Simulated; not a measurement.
## CaO (Lime, Fm-3m): in-plane stress against strain, fitted and tested on a withheld row

System: CaO (Lime, Fm-3m), 1 O and 1 Ca in the cell. From the study “CaO (Lime, Fm-3m): modes against biaxial strain in the (111) plane”.

Method: DFT PBE, scalar-relativistic, plane waves, PAW; PAW set soft_1. Settings shared by all rows: cutoff 420 eV, 8×8×8 k-mesh. Only the zone centre was solved, so an instability at another wavevector cannot show here.

Stress is positive in compression; energies are extrapolated to zero smearing, and E0 is that at rest; the axis is the normal of the plane; the edges not held and the atoms are relaxed in each cell.

Results; the value marked ? is withheld:

| strain (%) | in-plane stress (GPa) |
| --- | --- |
| -4 | 10.63 |
| -3 | 7.71 |
| -2 | 4.97 |
| -1 | 2.40 |
| 0 | -0.01 |
| 1 | -2.25 |
| 2 | -4.33 |
| 3 | ? |
| 4 | -8.08 |

Choose a law, fit it, and give the withheld in-plane stress (strain = 3 %).

**Law.** Hooke's law makes the stress proportional to the strain at first, and higher-order elasticity bends the line, so a cubic is fitted; stress is positive in compression. In symbols, σ = c0 + c1 x + c2 x² + c3 x³, x in %, with in-plane stress in GPa.

**Fit.** Least squares on 8 rows gives c0 = -0.004452, c1 = -2.3215, c2 = 0.080039 and c3 = -0.0010739.

| strain (%) | computed | fit | computed − fit |
| --- | --- | --- | --- |
| -4 | 10.63 | 10.631 | -0.001 |
| -3 | 7.71 | 7.709 | 0.001 |
| -2 | 4.97 | 4.967 | 0.003 |
| -1 | 2.40 | 2.398 | 0.002 |
| 0 | -0.01 | -0.004 | -0.006 |
| 1 | -2.25 | -2.247 | -0.003 |
| 2 | -4.33 | -4.336 | 0.006 |
| 4 | -8.08 | -8.079 | -0.001 |

The slope at zero strain gives a biaxial modulus of −100 c1 = 232 GPa in the (111) plane.

**Prediction.** At strain = 3 % the law predicts -6.278 GPa. The computed value is -6.28 GPa, within one unit of its last digit of the prediction. The row lies between fitted rows, so this is an interpolation. The miss is of the size of the rounding of the printed values.

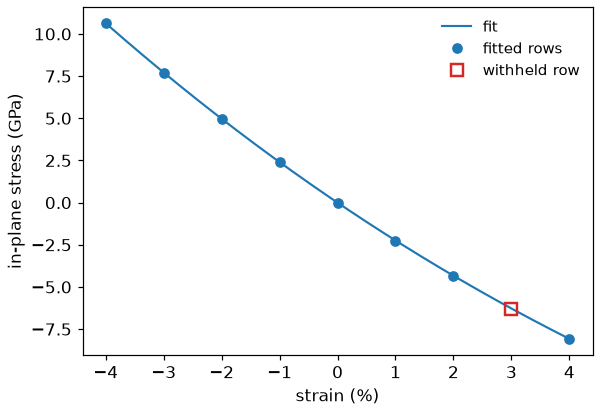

The rows, the fitted law and the withheld row.

Wall times in the study that this comes from, which may hold more runs than are used here (PBE, CaO, 2 atoms, k-mesh 8×8×8, cutoff 420 eV), all on 4 threads of Arm Neoverse V1, shared host:

| run | runs | wall time |
| --- | --- | --- |
| cell relaxation | 10 | 0.92 to 2.9 s each |
| DFPT phonons | 9 | 6.7 to 9.8 s each |

[Hosts, paths, dates, database ids (printed as entryN), source tags and the programs' standing remarks are cut or masked in the printed files.]
